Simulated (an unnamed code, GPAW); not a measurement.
# WSO (model structure) sheet: optical absorption, part 2 of 2

Aim: how much light one layer of WSO (model structure) absorbs, and at which energies. The structure is a model built here, which may or may not match a known phase. The cell is first relaxed with the unnamed code.

GPAW 26.7.0; DFT, LDA, plane-wave PAW (GPAW data sets), scalar-relativistic, RPA, optical limit.

So far: Starting point; Relaxation.

### Step 3. Ground state

The self-consistent density comes first; it also tells whether there is a gap, which decides the occupations and the need for a Drude term.

This step: DFT, LDA, plane-wave PAW (GPAW data sets), scalar-relativistic, ground state (GPAW 26.7.0).

The cell differs from the one that the last finished run ended in (c 29.470 → 19.130 Å).

gs.py reads:

```python
from ase import Atoms
from ase.dft.bandgap import bandgap
from gpaw import GPAW, PW, FermiDirac

atoms = Atoms(['W', 'S', 'O'],
              cell=[[2.954275840789, 0.000000000000, 0.000000000000],
                    [1.477137920394, 2.558477927910, 0.000000000000],
                    [0.000000000000, 0.000000000000, 19.130357000000]],
              scaled_positions=[[0.333333333333, 0.333333333333, 0.512557018500],
                                [1.000000000000, 0.000000000000, 0.427658983000],
                                [1.000000000000, 0.000000000000, 0.572341017000]],
              pbc=[True, True, False])
atoms.calc = GPAW(mode=PW(400), xc='LDA', kpts={'size': (9, 9, 1), 'gamma': True},
                  occupations=FermiDirac(0.05), maxiter=150, txt='gs.txt')
print('energy (eV)', atoms.get_potential_energy())
print('Fermi level (eV)', atoms.calc.get_fermi_level())
print('valence electrons', atoms.calc.get_number_of_electrons())
print('gap (eV)', bandgap(atoms.calc, output=None)[0])
print('direct gap (eV)', bandgap(atoms.calc, direct=True, output=None)[0])
atoms.calc.write('gs.gpw')
```

Run with:

```
> OMP_NUM_THREADS=1 python gs.py
```

Numbers of over 12 decimals in the logs are rounded to 6 here.

What it wrote:

```text
__  _  _
 | _ |_)|_||  |
 |__||  | ||/\| - 26.7.0

Versions:
  Python: 3.12.14
  ASE:    3.29.0
  Numpy:  2.5.5
  Scipy:  1.18.1
  Libxc:  7.0.0

Input parameters:
  mode=PW(ecut=400.0),
  kpts=MonkhorstPack(size=(9, 9, 1), gamma=True),
  maxiter=150,
  occupations=Occupations(name='fermi-dirac', width=0.05, fixmagmom=False),
  xc=XC(name='LDA')

Diagonalizing LCAO Hamiltonian
Converting LCAO to pw mode

          O
        W

          S

Atoms  # Å, Bohr magnetons
|   | symbol |        x |        y |         z |    initial magnetic moments |
| 0 |      W | 1.477138 | 0.852826 |  9.805399 | ( 0.0000,  0.0000,  0.0000) |
| 1 |      S | 2.954276 | 0.000000 |  8.181269 | ( 0.0000,  0.0000,  0.0000) |
| 2 |      O | 2.954276 | 0.000000 | 10.949088 | ( 0.0000,  0.0000,  0.0000) |

Unit cell  # Å
| periodic |        x |        y |         z |   lengths |    angles |
|      yes | 2.954276 | 0.000000 |  0.000000 |  2.954276 | 90.000000 |
|      yes | 1.477138 | 2.558478 |  0.000000 |  2.954276 | 90.000000 |
|       no | 0.000000 | 0.000000 | 19.130357 | 19.130357 | 60.000000 |

Number of symmetries: 6
Symmetry operations  # r_c * U_cc + t_c -> r_c
|   | kind |            matrix            |
| 0 |  E   |  1, 0, 0,  0, 1, 0,  0, 0, 1 |
| 1 |  σ   |  1,-1, 0,  0,-1, 0,  0, 0, 1 |
| 2 |  σ   |  0, 1, 0,  1, 0, 0,  0, 0, 1 |
| 3 |  C3  |  0,-1, 0,  1,-1, 0,  0, 0, 1 |
| 4 |  C3  | -1, 1, 0, -1, 0, 0,  0, 0, 1 |
| 5 |  σ   | -1, 0, 0, -1, 1, 0,  0, 0, 1 |

BZ-sampling:
  Number of BZ points: 81
  Number of IBZ points: 12

  Monkhorst-Pack size: [9, 9, 1]
  Monkhorst-Pack shift: [0, 0, 0]

K-points  # in reciprocal-cell coordinates
|     |                                coordinates |     weight |
|   0 | (  0.00000000,   0.00000000,   0.00000000) | 0.01234568 |
|   1 | (  0.11111111,   0.11111111,   0.00000000) | 0.07407407 |
|   2 | (  0.22222222,   0.11111111,   0.00000000) | 0.07407407 |
|   3 | (  0.22222222,   0.22222222,   0.00000000) | 0.07407407 |
|   4 | (  0.33333333,  -0.33333333,   0.00000000) | 0.02469136 |
|   5 | (  0.33333333,   0.22222222,   0.00000000) | 0.14814815 |
|   6 | (  0.33333333,   0.33333333,   0.00000000) | 0.07407407 |
|   7 | (  0.44444444,  -0.22222222,   0.00000000) | 0.14814815 |
|   8 | (  0.44444444,  -0.11111111,   0.00000000) | 0.07407407 |
|   9 | (  0.44444444,   0.22222222,   0.00000000) | 0.07407407 |
| ... |                                            |            |
|  11 | (  0.44444444,   0.44444444,   0.00000000) | 0.07407407 |

Plane wave coefficients: 2643
Cutoff: 400.0 eV

Spin-components: 1 (collinear spins)
Bands:           20
Projectors:      16
Spin-degeneracy: 2
Datatype:        complex128

Parallelization:
  kpt:    1
  domain: 1
  band:   1

Density:
  Valence electrons: 26.0
  Components: 1
  Grid points: [14 14 90]
  Charge: 0.0  # |e|

Potential:
  Grid points: [14 14 90]

species:
  W:
    name:    Tungsten
    id:
    Z:       74.0
    valence: 14
    core:    60
    charge:  0.0  # [|e|]
    compensation charges:
      type: gauss
      rc: 0.40  # [Å]
      lmax: 2
    cutoffs:
      filter: 2.36  # [Å]
      core: 3.02  # [Å]
    projectors
    | kind |    occ | energy [eV] | rcut [Å] |
    |   5s |  2.000 |     -79.053 |    1.344 |
    |   6s |  2.000 |      -5.886 |    1.344 |
    |   5p |  6.000 |     -43.417 |    1.355 |
    |   6p |  0.000 |      -1.469 |    1.355 |
    |   5d |  4.000 |      -4.693 |    1.228 |
    |    d |        |      22.518 |    1.228 |

    Using partial waves for W as LCAO basis

  S:
    name:    Sulfur
    id:
    Z:       16.0
    valence: 6
    core:    10
    charge:  0.0  # [|e|]
    compensation charges:
      type: gauss
      rc: 0.24  # [Å]
      lmax: 2
    cutoffs:
      filter: 1.77  # [Å]
      core: 1.66  # [Å]
    projectors
    | kind |    occ | energy [eV] | rcut [Å] |
    |   3s |  2.000 |     -17.278 |    0.974 |
    |   3p |  4.000 |      -7.106 |    0.979 |
    |    s |        |       9.933 |    0.974 |
    |    p |        |      20.105 |    0.979 |
    |    d |        |       0.000 |    0.900 |

    Using partial waves for S as LCAO basis

  O:
    name:    Oxygen
    id:
    Z:       8.0
    valence: 6
    core:    2
    charge:  0.0  # [|e|]
    compensation charges:
      type: gauss
      rc: 0.21  # [Å]
      lmax: 2
    cutoffs:
      filter: 1.17  # [Å]
      core: 0.83  # [Å]
    projectors
    | kind |    occ | energy [eV] | rcut [Å] |
    |   2s |  2.000 |     -23.752 |    0.688 |
    |   2p |  4.000 |      -9.195 |    0.598 |
    |    s |        |       3.459 |    0.688 |
    |    p |        |      18.016 |    0.598 |
    |    d |        |       0.000 |    0.619 |

    Using partial waves for O as LCAO basis

Reference energy: -451368.598226  # eV

eigensolver:
  PPCG
  Converge bands: occupied
  niter=2

density mixing:
  MSR1-Mixer
  Pratt-step length: 0.05
  Maximum mixing coefficient: 0.75
  Old densities: 10
  SVD Regularization: 0.005
  Good broyden scale: 1.0
  Trust region scale: 1.0
  Backstep threshold: 4.0
  History deletion threshold: 6.0
  Fourier metric: weight=20.0, sigma=0.015

occupation numbers:
  Fermi-Dirac:
    width: 0.0500  # eV

poisson solver:
  ecut: 3200.0  # eV

xc functional:
  name: None

convergence criteria:
- Maximum [total energy] change in last 3 cyles: 0.0005 eV / valence electron
- Maximum integral of absolute [dens]ity change: 0.0001 electrons / valence electron
- Maximum integral of absolute [eigenst]ate change: 4e-08 eV^2 / valence electron
maximum number of iterations: 150

SCF iterations
|iter     |      energy | eigst |  dens |
|iter:   1||  -26.851833 | +0.18 |       |
|iter:   2||  -26.515703 | -1.51 | -1.05 |
|iter:   3||  -25.733763 | -1.15 | -1.10 |
|iter:   4||  -25.787149 | -1.71 | -1.51 |
|iter:   5||  -25.662075 | -1.99 | -1.60 |
|iter:   6||  -25.648479 | -2.79 | -1.91 |
|iter:   7||  -25.646998 | -3.60 | -2.53 |
|iter:   8||  -25.646994c| -4.66 | -3.06 |
|iter:   9||  -25.646996c| -5.25 | -3.65 |
|iter:  10||  -25.646997c| -5.78 | -4.30c|
|iter:  11||  -25.646997c| -6.24 | -5.06c|
|iter:  12||  -25.646997c| -6.69 | -5.64c|
|iter:  13||  -25.646997c| -7.13 | -6.17c|
|iter:  14||  -25.646997c| -7.50c| -6.59c|

Converged in 14 steps
Energy contributions relative to reference atoms: (reference = -451368.598226)

Energy contributions:
  Kinetic:          14.380101
  Coulomb:         -14.676596
  Zero:             -0.141858
  External:          0.000000
  Xc:              -25.208643
  Entropy:          -0.000000
  Spinorbit:         0.000000
  ----------------------------
  Free energy:     -25.646997
  Extrapolated:    -25.646997

dipole moment: (-30.286342, -17.485828, -0.086912)  # |e|*Ang

Fermi level: -0.706
Eigenvalues  # (at kpt = [0.000, 0.000, 0.000])
| band index |      eig [eV] | occ [0-2] |
|          0 |       -76.099 |     2.000 |
|        ... |               |           |
|          5 |       -16.735 |     2.000 |
|          6 |        -9.185 |     2.000 |
|          7 |        -6.979 |     2.000 |
|          8 |        -6.979 |     2.000 |
|          9 |        -5.187 |     2.000 |
|         10 |        -3.712 |     2.000 |
|         11 |        -3.712 |     2.000 |
|         12 |        -1.526 |     2.000 |
|         13 |         0.978 |     0.000 |
|         14 |         0.978 |     0.000 |
|         15 |         1.561 |     0.000 |
|         16 |         1.561 |     0.000 |
|         17 |         2.400 |     0.000 |
|         18 |         3.398 |     0.000 |
|         19 |         4.311 |     0.000 |

Gap: 1.671 eV
Transition (v -> c):
  (s=0, k=0, n=12, [0.00, 0.00, 0.00]) -> (s=0, k=4, n=13, [0.33, -0.33, 0.00])
Direct/indirect transitions are different
Direct gap: 2.503 eV
Transition at: (s=0, k=0, n=12, [0.00, 0.00, 0.00])
vacuum-level: 4.304  # V

--- standard output ---
energy (eV) -25.646997
Fermi level (eV) -0.706190
valence electrons 26.0
gap (eV) 1.670899
direct gap (eV) 2.503030
```

This step gave:

| Property | Result |
| --- | --- |
| energy | -25.65 eV |
| Fermi energy | -0.7062 eV |
| gap on the k-mesh | 1.671 eV |
| direct gap on the mesh | 2.503 eV |
| electrons | 26 |

There is a gap, 1.67 eV on this mesh (points off the mesh can give less), so no carriers' term is needed.

### Step 4. Bands for the response

At the fixed density, many empty bands are solved on the mesh of the response, since the spectrum sums over them.

This step: DFT, LDA, plane-wave PAW (GPAW data sets), scalar-relativistic, bands at fixed density (GPAW 26.7.0).

nscf.py reads:

```python
from ase.dft.bandgap import bandgap
from gpaw import GPAW, FermiDirac

calc = GPAW('gs.gpw').fixed_density(kpts={'size': (30, 30, 1), 'gamma': True}, nbands=49, convergence={'bands': 43},
                                    occupations=FermiDirac(0.001), txt='nscf.txt')
print('gap (eV)', bandgap(calc, output=None)[0])
print('direct gap (eV)', bandgap(calc, direct=True, output=None)[0])
print('top band over the Fermi level (eV)', min(calc.get_eigenvalues(kpt=k)[42] for k in range(len(calc.get_ibz_k_points()))) - calc.get_fermi_level())
calc.write('full.gpw', mode='all')
```

Run with:

```
> OMP_NUM_THREADS=1 python nscf.py
```

What it wrote:

```text
Diagonalizing LCAO Hamiltonian
Converting LCAO to pw mode
convergence criteria:
- Maximum integral of absolute [eigenst]ate change: 4e-08 eV^2 / valence electron
maximum number of iterations: 150

SCF iterations
|iter     |      energy | eigst |  dens |
|iter:   1||             | +3.26 |       |
|iter:   2||             | +1.89 |       |
|iter:   3||             | +0.88 |       |
|iter:   4||             | -0.18 |       |
|iter:   5||             | -1.16 |       |
|iter:   6||             | -2.01 |       |
|iter:   7||             | -2.80 |       |
|iter:   8||             | -3.52 |       |
|iter:   9||             | -4.21 |       |
|iter:  10||             | -4.85 |       |
|iter:  11||             | -5.44 |       |
|iter:  12||             | -6.07 |       |
|iter:  13||             | -6.66 |       |
|iter:  14||             | -7.20 |       |
|iter:  15||             | -7.71c|       |
SCF steps: 15
  __  _  _
 | _ |_)|_||  |
 |__||  | ||/\| - 26.7.0

Versions:
  Python: 3.12.14
  ASE:    3.29.0
  Numpy:  2.5.5
  Scipy:  1.18.1
  Libxc:  7.0.0

Input parameters:
  mode=PW(ecut=400.0),
  convergence={'bands': 43},
  gpts=array([14, 14, 90]),
  kpts=MonkhorstPack(size=(30, 30, 1), gamma=True),
  maxiter=150,
  nbands=49,
  occupations=Occupations(name='fermi-dirac', width=0.001, fixmagmom=False),
  parallel={},
  xc=XC(name='LDA')

--- standard output ---
gap (eV) 1.670899
direct gap (eV) 2.476425
top band over the Fermi level (eV) 17.816796
```

Read-outs, printed or worked out from the files:

```
direct gap on the mesh : 2.476 eV
```

### Step 5. Dielectric function, RPA

Local fields let the induced charge screen the field inside the cell, which as a rule lowers ε, most along directions where the density is uneven.

This step: DFT, LDA, plane-wave PAW (GPAW data sets), scalar-relativistic, RPA, optical limit (GPAW 26.7.0).

df.py reads:

```python
from gpaw.response.df import DielectricFunction

df = DielectricFunction('full.gpw', frequencies={'type': 'nonlinear', 'domega0': 0.03, 'omega2': 8},
                        ecut=50,
                        eta=0.1,
                        nbands=43,
                        truncation='2D',
                        txt='df.txt')
for direction in ['x', 'z']:
    df.get_polarizability(xc='RPA', direction=direction, filename=f'df_{direction}.csv')
```

Run with:

```
> OMP_NUM_THREADS=1 python df.py
```

What it wrote:

```text
Using integrator: PointIntegrator
NonLinearFrequencyDescriptor(from 0.000 to 100.485 eV, 541 points)
Nonperiodic BCs:  [False False  True]
Using integrator: PointIntegrator
NonLinearFrequencyDescriptor(from 0.000 to 100.485 eV, 541 points)
Nonperiodic BCs:  [False False  True]

Calculating chi0 body with:
    Ground state adapter containing:
    Number of spins: 1
    Number of kpoints: 900
    Number of irreducible kpoints: 91
    Number of completely occupied states: 13
    Number of partially occupied states: 13

    Linear response parametrization:
    q_c: [0.0, 0.0, 0.0]
    Number of frequency points: 541
    Planewave cutoff: 50.0
    Number of bands: 43
    Number of planewaves: 125
    Broadening (eta): 0.1

Integrating chi0 body.

Symmetries of q_c:
    Direct symmetries (Uq -> q): 6
    Indirect symmetries (TUq -> q): 6
In total 12 allowed symmetries.

91 groups of equivalent kpoints. 89.888889% reduction.

Integral kind: spectral function

Calculating chi0 optical extensions with:
    Ground state adapter containing:
    Number of spins: 1
    Number of kpoints: 900
    Number of irreducible kpoints: 91
    Number of completely occupied states: 13
    Number of partially occupied states: 13

    Linear response parametrization:
    Number of frequency points: 541
    Planewave cutoff: 50.0
    Number of bands: 43
    Number of planewaves: 125
    Broadening (eta): 0.1
Integrating chi0 head and wings.

Symmetries of q_c:
    Direct symmetries (Uq -> q): 6
    Indirect symmetries (TUq -> q): 6
In total 12 allowed symmetries.

91 groups of equivalent kpoints. 89.888889% reduction.

Integral kind: spectral function wings
```

Numbers from this step:

| Item | Value |
| --- | --- |
| static polarisability along x | 4.430 Å |
| strongest absorbance peak | 5.150 eV |
| peak absorbance | 22.15 % |

Some rows of df_x.csv (energy; Re and Im without local fields; Re and Im with them):

```text
0.000000, 4.682593, 0.000000, 4.430438, 0.000000
0.460735, 4.741428, 0.026145, 4.483201, 0.023412
0.943989, 4.946417, 0.061292, 4.666011, 0.054397
1.451455, 5.397804, 0.125637, 5.062727, 0.109168
1.984998, 6.456639, 0.325453, 5.960240, 0.267494
2.546682, 8.938530, 3.893324, 8.198571, 2.763329
3.138794, 4.745779, 6.181797, 5.618972, 5.525881
3.763875, 2.320270, 3.706539, 2.167736, 4.388013
4.424758, 4.357712, 6.843238, 4.232577, 7.263835
5.124608, 1.036324, 9.244473, 1.338918, 8.848890
5.866977, -0.337733, 4.148162, -0.510806, 4.044769
6.655862, -1.187712, 2.857510, -1.283192, 2.827739
7.495775, -0.107474, 2.578307, -0.158967, 2.375281
8.391833, -0.461780, 2.320051, -0.585698, 2.217559
9.349861, -1.392650, 2.574504, -1.329515, 2.484464
10.376517, -1.246496, 1.881510, -1.016924, 1.651331
11.479449, -0.965699, 1.241490, -0.991475, 1.173552
12.667487, -1.355586, 1.165588, -1.146171, 1.049292
13.950874, -0.755613, 0.800043, -0.673463, 0.679921
```

The absorbance of the free sheet, E ∥ x has structure finer than the step of the table below, so its rows give means over 0.5 eV, whole bins alone (the curve runs from 0 to 15.0 eV). Peaks (eV: height): 3.47: 12.7, 4.47: 17.1, 5.17: 22.1, 9.02: 14.6.

Values under the direct gap are tails of Lorentzian lines. The absorbance of the free sheet, E ∥ x by photon energy; means over each step:

```
photon energy (eV)  absorbance of the free sheet, E ∥ x (%)
               0.5                                  0.00899
               1.0                                   0.0392
               1.5                                    0.117
               2.0                                    0.396
               2.5                                     3.63
               3.0                                     8.77
               3.5                                     11.4
               4.0                                     8.40
               4.5                                     14.9
               5.0                                     18.3
               5.5                                     15.7
               6.0                                     14.1
               6.5                                     12.5
               7.0                                     9.73
               7.5                                     10.4
               8.0                                     12.2
               8.5                                     11.8
               9.0                                     13.8
               9.5                                     11.5
              10.0                                     9.40
              10.5                                     9.71
              11.0                                     8.73
              11.5                                     8.05
              12.0                                     8.62
              12.5                                     8.12
              13.0                                     6.44
              13.5                                     5.02
              14.0                                     5.85
              14.5                                     5.72
```

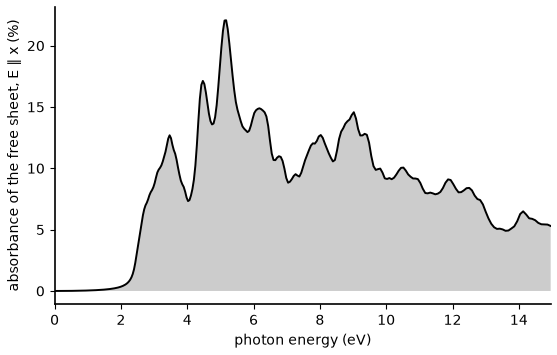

Absorbance of the free sheet, E ∥ x against photon energy.

The Im polarisability per area has structure finer than the step of the table below, so its rows give means over 1 eV, whole bins alone (the curve runs from 0 to 15.0 eV). Peaks (eV: height): E ∥ x 3.5: 6.63, 4.5: 7.35, 5.1: 8.85; E ∥ z 5.2: 0.0368, 10.4: 0.0834, 13.6: 0.143.

Values under the direct gap are tails of Lorentzian lines. The Im polarisability per area by photon energy; means over each step:

```
photon energy (eV)  E ∥ x (Å)  E ∥ z (Å)
                 1     0.0628     2.1e-4
                 2      0.487     5.9e-4
                 3       4.94    0.00224
                 4       4.76    0.00696
                 5       6.69     0.0207
                 6       4.30     0.0203
                 7       2.52     0.0224
                 8       2.59     0.0393
                 9       2.68     0.0535
                10       1.71     0.0697
                11       1.38     0.0720
                12       1.21     0.0633
                13      0.847      0.111
                14      0.672      0.131
```

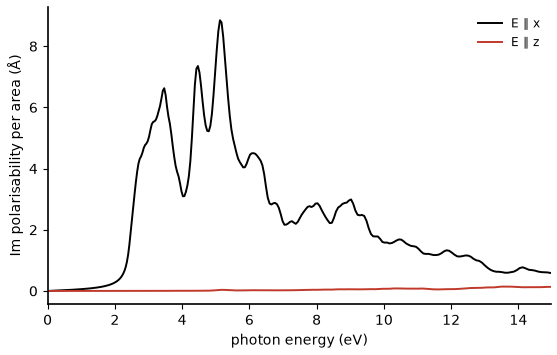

Im polarisability per area, plotted against photon energy.

Table of Re polarisability per area by photon energy:

```
photon energy (eV)  E ∥ x (Å)  E ∥ z (Å)
                 0       4.43      0.308
                 1       4.70      0.309
                 2       6.00      0.313
                 3       6.26      0.318
                 4       3.12      0.324
                 5       3.28      0.346
                 6     -0.429      0.335
                 7      -1.14      0.344
                 8     -0.537      0.358
                 9     -0.963      0.357
                10      -1.23      0.370
                11      -1.20      0.358
                12      -1.06      0.389
                13      -1.18      0.412
                14     -0.681      0.375
```

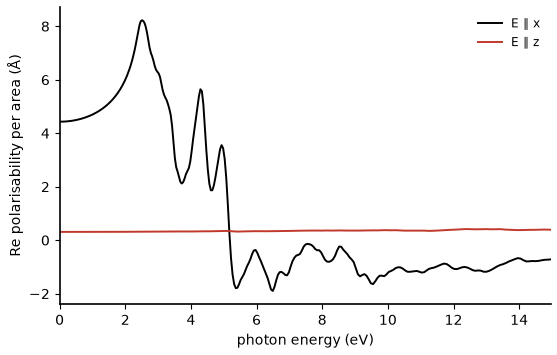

Re polarisability per area, plotted against photon energy.

### Step 6. Summary of results

- static polarisability along x: 4.43 Å
- strongest absorbance peak: 5.15 eV
- peak absorbance: 22.1 %

What this shows: At this level (LDA, RPA) the WSO sheet has a static in-plane polarisability of 4.43 Å and absorbs 0.8 % of green light at normal incidence. In the base run the highest peak of the absorbance is 22.1 % of normally incident light, at 5.15 eV (E ∥ x, up to 15 eV). On the mesh the gap is 1.67 eV and the least direct gap 2.48 eV, so on this mesh the band edges lie at different points. Excitons and phonon-assisted transitions are missing; LDA gaps are as a rule too small, which pulls the onset down and the polarisability up. Spin-orbit coupling is left out although heavy atoms are present. The sum runs over mesh points, so small or evenly spaced maxima can still be ripples of the mesh. GPAW gives the polarisability directly, with the Coulomb interaction cut off across the sheet. In this version of GPAW the matrix elements of the optical limit are incomplete, which can lower ε − 1 by up to a tenth where first-row anions or d states rule, and shift it by more in d metals.

[Machine, clock and banner lines and Python warnings are left out of the logs.]

[Logs are printed without paths, hosts, clocks, repeated set-up lines and the standing remarks that a program may print on its own settings, such as how far it seeks lower states.]

[Hosts, paths, dates, database ids (printed as entryN), source tags and the programs' standing remarks are cut or masked in the printed files.]
